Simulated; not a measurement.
# H2BrO (doublet): PBE0, B3LYP, wB97X-V over a scan of the distance Br1–H2 along a hydrogen transfer, cc-pVDZ

Aim: run H2BrO (doublet) with these functionals over a scan of the distance Br1–H2 along a hydrogen transfer, and hold them against the top wave-function level at the same points.

Program: an electronic-structure code, Gaussian basis. Level of theory: cc-pVDZ, all electrons in the functionals. These are calculated values, not measurements.

Plan: PBE0, B3LYP, wB97X-V, at 1.321 Å; 1.421 Å; 1.473 Å; 1.526 Å; 1.578 Å; 1.631 Å; 1.684 Å; 1.736 Å; 1.789 Å.

9 further runs of the same task are left out: 2 for a mislabelled method, 2 for a known fault of the program, 3 that didn't finish, 2 set aside as unsound or not needed.

### Step 1. The geometry

The geometry derives from fragments relaxed apart (PBE0/def2-TZVP) and kept rigid, so it is no stationary point. A hydrogen atom is moved between rigid fragments. No spin-orbit coupling is included. The filled d shell of Br may be among the frozen orbitals whatever the setting's name suggests; the logs give the count.

4 atoms, charge 0, spin multiplicity 2.

Atoms are counted from 1 here; the program's logs count them from 0.

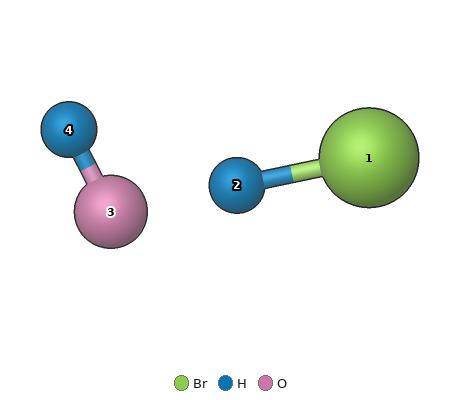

The geometry (bromine green, hydrogen blue, oxygen pink); atoms are numbered from 1 in the order of the file.

No dispersion term is added; wB97X-V holds VV10 nonlocal correlation. B3LYP takes the VWN-RPA correlation.

The geometry shown and the zero of energy belong to the point 1.421 Å. The yardstick, UCCSDT(Q), and other wave-function levels (R restricted, U unrestricted, valence and pair active spaces) come from earlier runs.

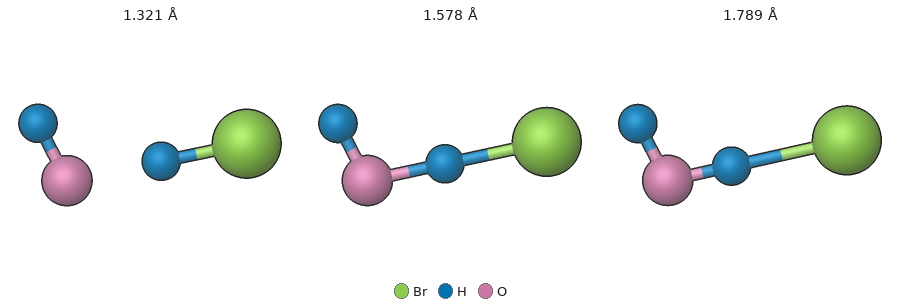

Three points of the scan; sticks are drawn by distance.

### Step 2. PBE0, 1.321 Å

File in.yaml:

```yaml
crystal:
  periodic: [false, false, false]
  atoms:
    - {symbol: Br, position_ang: [-1.782715, 0.234988, 0.000000]}
    - {symbol: H, position_ang: [-0.461715, 0.234988, 0.000000]}
    - {symbol: O, position_ang: [0.996285, 0.234988, 0.000000]}
    - {symbol: H, position_ang: [1.248144, -0.704963, 0.000000]}
basis:
  gaussian: {orbitals: cc-pVDZ}
magnetization: {spin_polarized: true, initial_magnetization: 1}
hamiltonian: {xc: {name: PBE0}}
output: {orbitals: {seedname: orbitals}}
```

Launch:

```bash
$ dft run in.yaml --threads 1 --pin off --events-out ev --progress --plain --max-ram 2393MiB
```

The log of the run (excerpt; [...] marks lines left out):

```text
Functional definition: PBE0
  name "PBE0"
  cite "Adamo & Barone, J. Chem. Phys. 110, 6158 (1999) doi:10.1063/1.478522"
  cite "Perdew, Burke & Ernzerhof, Phys. Rev. Lett. 77, 3865 (1996) doi:10.1103/PhysRevLett.77.3865"
  parent pbe
[...]
531 factors; integrals over basis functions are off by at most 1.5e-3 eV
[...]
mean field -72112.17616372 eV, -2650.0735946280 hartree, gradient 2.9e-6 eV, S^2 0.754243; 2 other end points of the search recorded, 0 dependent functions left out
reference -72112.17617797 eV, -2650.0735951519 hartree; 23, 22 occupied and 28, 29 virtual orbitals, 531 factors
Total energy: -72112.17617797 eV, -2650.0735951519 hartree
```

It took 6 s on 1 thread of AMD EPYC 7R43, shared host.

From the report: ⟨S²⟩ of the determinant 0.754 (pure doublet: 0.75).

### Step 3. PBE0, 1.421 Å

File in.yaml:

```yaml
crystal:
  periodic: [false, false, false]
  atoms:
    - {symbol: Br, position_ang: [-1.807615, 0.234988, 0.000000]}
    - {symbol: H, position_ang: [-0.387015, 0.234988, 0.000000]}
    - {symbol: O, position_ang: [0.971385, 0.234988, 0.000000]}
    - {symbol: H, position_ang: [1.223244, -0.704963, 0.000000]}
basis:
  gaussian: {orbitals: cc-pVDZ}
magnetization: {spin_polarized: true, initial_magnetization: 1}
hamiltonian: {xc: {name: PBE0}}
output: {forces: true, orbitals: {seedname: orbitals}}
```

Launched as before.

The log of the run:

```text
Functional definition: PBE0
  name "PBE0"
  cite "Adamo & Barone, J. Chem. Phys. 110, 6158 (1999) doi:10.1063/1.478522"
  cite "Perdew, Burke & Ernzerhof, Phys. Rev. Lett. 77, 3865 (1996) doi:10.1103/PhysRevLett.77.3865"
  parent pbe
  parameter a = 0.25
  parameter kappa = 0.804
  parameter beta = 0.06672455060314922
  exchange = (1 - a)*pbe_x(kappa = kappa, mu = beta*pi^2/3) + a*exact_x
  correlation = pbe_c(beta = beta)
533 factors; integrals over basis functions are off by at most 1.5e-3 eV
mean field evaluation 1: about -72104.1584 eV, gradient 4.0e1 eV
mean field evaluation 2: about -72070.6109 eV, gradient 9.2e1 eV
mean field evaluation 4: about -72111.9925 eV, gradient 8.1e0 eV
mean field evaluation 8: about -72112.3310 eV, gradient 6.8e-1 eV
mean field evaluation 16: about -72112.3333 eV, gradient 2.3e-4 eV
mean field evaluation 32: about -72112.4992 eV, gradient 1.1e-1 eV
mean field -72112.49947954 eV, -2650.0854762653 hartree, gradient 3.7e-6 eV, S^2 0.756808; 6 other end points of the search recorded, 0 dependent functions left out
the calculation of the forces begins
reference -72112.49949378 eV, -2650.0854767888 hartree; 23, 22 occupied and 28, 29 virtual orbitals, 533 factors
Total energy: -72112.49949378 eV, -2650.0854767888 hartree
Atom 0 at    -1.807615     0.234988     0.000000 Å, force    -2.338696    -0.181700     0.000000 eV/Å
Atom 1 at    -0.387015     0.234988     0.000000 Å, force     2.308917     0.354673    -0.000000 eV/Å
Atom 2 at     0.971385     0.234988     0.000000 Å, force    -0.010830     0.070532     0.000000 eV/Å
Atom 3 at     1.223244    -0.704963     0.000000 Å, force     0.040609    -0.243504     0.000000 eV/Å
Dipole moment:     0.289795    -0.318249    -0.000000 e Å
```

It took 8.5 s on 1 thread of AMD EPYC 7R43, shared host.

From the report: ⟨S²⟩ of the determinant 0.757 (pure doublet: 0.75).

### Step 4. PBE0, 1.473 Å

File in.yaml:

```yaml
crystal:
  periodic: [false, false, false]
  atoms:
    - {symbol: Br, position_ang: [-1.820715, 0.234988, 0.000000]}
    - {symbol: H, position_ang: [-0.347715, 0.234988, 0.000000]}
    - {symbol: O, position_ang: [0.958285, 0.234988, 0.000000]}
    - {symbol: H, position_ang: [1.210144, -0.704963, 0.000000]}
basis:
  gaussian: {orbitals: cc-pVDZ}
magnetization: {spin_polarized: true, initial_magnetization: 1}
hamiltonian: {xc: {name: PBE0}}
output: {orbitals: {seedname: orbitals}}
```

Same command.

The log of the run (excerpt; [...] marks lines left out):

```text
Functional definition: PBE0
  name "PBE0"
  cite "Adamo & Barone, J. Chem. Phys. 110, 6158 (1999) doi:10.1063/1.478522"
  cite "Perdew, Burke & Ernzerhof, Phys. Rev. Lett. 77, 3865 (1996) doi:10.1103/PhysRevLett.77.3865"
  parent pbe
[...]
531 factors; integrals over basis functions are off by at most 1.5e-3 eV
[...]
mean field -72112.60859411 eV, -2650.0894861520 hartree, gradient 4.1e-6 eV, S^2 0.758385; 6 other end points of the search recorded, 0 dependent functions left out
reference -72112.60860836 eV, -2650.0894866754 hartree; 23, 22 occupied and 28, 29 virtual orbitals, 531 factors
Total energy: -72112.60860836 eV, -2650.0894866754 hartree
```

It took 7 s on 1 thread of AMD EPYC 7R43, shared host.

From the report: ⟨S²⟩ of the determinant 0.758 (pure doublet: 0.75).

From 1.421 Å: -0.109 eV.

### Step 5. PBE0, 1.526 Å

File in.yaml:

```yaml
crystal:
  periodic: [false, false, false]
  atoms:
    - {symbol: Br, position_ang: [-1.833965, 0.234988, 0.000000]}
    - {symbol: H, position_ang: [-0.307965, 0.234988, 0.000000]}
    - {symbol: O, position_ang: [0.945035, 0.234988, 0.000000]}
    - {symbol: H, position_ang: [1.196894, -0.704963, 0.000000]}
basis:
  gaussian: {orbitals: cc-pVDZ}
magnetization: {spin_polarized: true, initial_magnetization: 1}
hamiltonian: {xc: {name: PBE0}}
output: {orbitals: {seedname: orbitals}}
```

Launched as before.

The log of the run (excerpt; [...] marks lines left out):

```text
Functional definition: PBE0
  name "PBE0"
  cite "Adamo & Barone, J. Chem. Phys. 110, 6158 (1999) doi:10.1063/1.478522"
  cite "Perdew, Burke & Ernzerhof, Phys. Rev. Lett. 77, 3865 (1996) doi:10.1103/PhysRevLett.77.3865"
  parent pbe
[...]
532 factors; integrals over basis functions are off by at most 1.6e-3 eV
[...]
mean field -72112.71018950 eV, -2650.0932197135 hartree, gradient 1.3e-6 eV, S^2 0.759587; 5 other end points of the search recorded, 0 dependent functions left out
reference -72112.71020374 eV, -2650.0932202369 hartree; 23, 22 occupied and 28, 29 virtual orbitals, 532 factors
Total energy: -72112.71020374 eV, -2650.0932202369 hartree
```

It took 5.5 s on 1 thread of AMD EPYC 7R43, shared host.

From the report: ⟨S²⟩ of the determinant 0.760 (pure doublet: 0.75).

From 1.421 Å: -0.211 eV.

### Step 6. PBE0, 1.578 Å

File in.yaml:

```yaml
crystal:
  periodic: [false, false, false]
  atoms:
    - {symbol: Br, position_ang: [-1.846965, 0.234988, 0.000000]}
    - {symbol: H, position_ang: [-0.268965, 0.234988, 0.000000]}
    - {symbol: O, position_ang: [0.932035, 0.234988, 0.000000]}
    - {symbol: H, position_ang: [1.183894, -0.704963, 0.000000]}
basis:
  gaussian: {orbitals: cc-pVDZ}
magnetization: {spin_polarized: true, initial_magnetization: 1}
hamiltonian: {xc: {name: PBE0}}
output: {forces: true, orbitals: {seedname: orbitals}}
```

Launched as before.

The log of the run:

```text
Functional definition: PBE0
  name "PBE0"
  cite "Adamo & Barone, J. Chem. Phys. 110, 6158 (1999) doi:10.1063/1.478522"
  cite "Perdew, Burke & Ernzerhof, Phys. Rev. Lett. 77, 3865 (1996) doi:10.1103/PhysRevLett.77.3865"
  parent pbe
  parameter a = 0.25
  parameter kappa = 0.804
  parameter beta = 0.06672455060314922
  exchange = (1 - a)*pbe_x(kappa = kappa, mu = beta*pi^2/3) + a*exact_x
  correlation = pbe_c(beta = beta)
533 factors; integrals over basis functions are off by at most 1.4e-3 eV
mean field evaluation 1: about -72106.5187 eV, gradient 3.7e1 eV
mean field evaluation 2: about -72082.6830 eV, gradient 8.0e1 eV
mean field evaluation 4: about -72111.9311 eV, gradient 1.1e1 eV
mean field evaluation 8: about -72112.5394 eV, gradient 1.2e-1 eV
mean field evaluation 16: about -72112.5885 eV, gradient 1.9e-4 eV
mean field evaluation 32: about -72112.8172 eV, gradient 3.6e-2 eV
mean field -72112.81724776 eV, -2650.0971540322 hartree, gradient 2.6e-6 eV, S^2 0.759874; 5 other end points of the search recorded, 0 dependent functions left out
the calculation of the forces begins
reference -72112.81726201 eV, -2650.0971545556 hartree; 23, 22 occupied and 28, 29 virtual orbitals, 533 factors
Total energy: -72112.81726201 eV, -2650.0971545556 hartree
Atom 0 at    -1.846965     0.234988     0.000000 Å, force    -0.906491    -0.185687     0.000000 eV/Å
Atom 1 at    -0.268965     0.234988     0.000000 Å, force     2.181367     0.312844    -0.000000 eV/Å
Atom 2 at     0.932035     0.234988     0.000000 Å, force    -1.153357    -0.023619     0.000000 eV/Å
Atom 3 at     1.183894    -0.704963     0.000000 Å, force    -0.121519    -0.103538     0.000000 eV/Å
Dipole moment:     0.179154    -0.315119    -0.000000 e Å
```

Run time: 4.9 s. Hardware: 1 thread of AMD EPYC 7R43, shared host.

From the report: ⟨S²⟩ of the determinant 0.760 (pure doublet: 0.75).

From 1.421 Å: -0.318 eV.

### Step 7. PBE0, 1.631 Å

File in.yaml:

```yaml
crystal:
  periodic: [false, false, false]
  atoms:
    - {symbol: Br, position_ang: [-1.860215, 0.234988, 0.000000]}
    - {symbol: H, position_ang: [-0.229215, 0.234988, 0.000000]}
    - {symbol: O, position_ang: [0.918785, 0.234988, 0.000000]}
    - {symbol: H, position_ang: [1.170644, -0.704963, 0.000000]}
basis:
  gaussian: {orbitals: cc-pVDZ}
magnetization: {spin_polarized: true, initial_magnetization: 1}
hamiltonian: {xc: {name: PBE0}}
output: {orbitals: {seedname: orbitals}}
```

The command is unchanged.

The log of the run (excerpt; [...] marks lines left out):

```text
Functional definition: PBE0
  name "PBE0"
  cite "Adamo & Barone, J. Chem. Phys. 110, 6158 (1999) doi:10.1063/1.478522"
  cite "Perdew, Burke & Ernzerhof, Phys. Rev. Lett. 77, 3865 (1996) doi:10.1103/PhysRevLett.77.3865"
  parent pbe
[...]
533 factors; integrals over basis functions are off by at most 1.4e-3 eV
[...]
mean field -72112.93917370 eV, -2650.1016347276 hartree, gradient 1.6e-6 eV, S^2 0.759070; 5 other end points of the search recorded, 0 dependent functions left out
reference -72112.93918795 eV, -2650.1016352513 hartree; 23, 22 occupied and 28, 29 virtual orbitals, 533 factors
Total energy: -72112.93918795 eV, -2650.1016352513 hartree
```

It took 6 s on 1 thread of AMD EPYC 7R43, shared host.

From the report: ⟨S²⟩ of the determinant 0.759 (pure doublet: 0.75).

From 1.421 Å: -0.440 eV.

### Step 8. PBE0, 1.684 Å

File in.yaml:

```yaml
crystal:
  periodic: [false, false, false]
  atoms:
    - {symbol: Br, position_ang: [-1.873465, 0.234988, 0.000000]}
    - {symbol: H, position_ang: [-0.189465, 0.234988, 0.000000]}
    - {symbol: O, position_ang: [0.905535, 0.234988, 0.000000]}
    - {symbol: H, position_ang: [1.157394, -0.704963, 0.000000]}
basis:
  gaussian: {orbitals: cc-pVDZ}
magnetization: {spin_polarized: true, initial_magnetization: 1}
hamiltonian: {xc: {name: PBE0}}
output: {forces: true, orbitals: {seedname: orbitals}}
```

The command is unchanged.

The log of the run:

```text
Functional definition: PBE0
  name "PBE0"
  cite "Adamo & Barone, J. Chem. Phys. 110, 6158 (1999) doi:10.1063/1.478522"
  cite "Perdew, Burke & Ernzerhof, Phys. Rev. Lett. 77, 3865 (1996) doi:10.1103/PhysRevLett.77.3865"
  parent pbe
  parameter a = 0.25
  parameter kappa = 0.804
  parameter beta = 0.06672455060314922
  exchange = (1 - a)*pbe_x(kappa = kappa, mu = beta*pi^2/3) + a*exact_x
  correlation = pbe_c(beta = beta)
533 factors; integrals over basis functions are off by at most 1.4e-3 eV
mean field evaluation 1: about -72107.8807 eV, gradient 3.5e1 eV
mean field evaluation 2: about -72088.3049 eV, gradient 7.3e1 eV
mean field evaluation 4: about -72111.9697 eV, gradient 1.3e1 eV
mean field evaluation 8: about -72112.8843 eV, gradient 5.9e-1 eV
mean field evaluation 16: about -72112.8861 eV, gradient 2.4e-4 eV
mean field evaluation 32: about -72113.0663 eV, gradient 7.1e-3 eV
mean field -72113.06635281 eV, -2650.1063084739 hartree, gradient 1.3e-6 eV, S^2 0.757489; 5 other end points of the search recorded, 0 dependent functions left out
the calculation of the forces begins
reference -72113.06636708 eV, -2650.1063089980 hartree; 23, 22 occupied and 28, 29 virtual orbitals, 533 factors
Total energy: -72113.06636708 eV, -2650.1063089980 hartree
Atom 0 at    -1.873465     0.234988     0.000000 Å, force    -0.947380    -0.170112     0.000000 eV/Å
Atom 1 at    -0.189465     0.234988     0.000000 Å, force     2.337129     0.272548    -0.000000 eV/Å
Atom 2 at     0.905535     0.234988     0.000000 Å, force    -1.192656    -0.145948     0.000000 eV/Å
Atom 3 at     1.157394    -0.704963     0.000000 Å, force    -0.197094     0.043511     0.000000 eV/Å
Dipole moment:     0.076140    -0.313577     0.000000 e Å
```

Run time: 7 s. Hardware: 1 thread of AMD EPYC 7R43, shared host.

From the report: ⟨S²⟩ of the determinant 0.757 (pure doublet: 0.75).

From 1.421 Å: -0.567 eV.

[end of part 1 of 3]
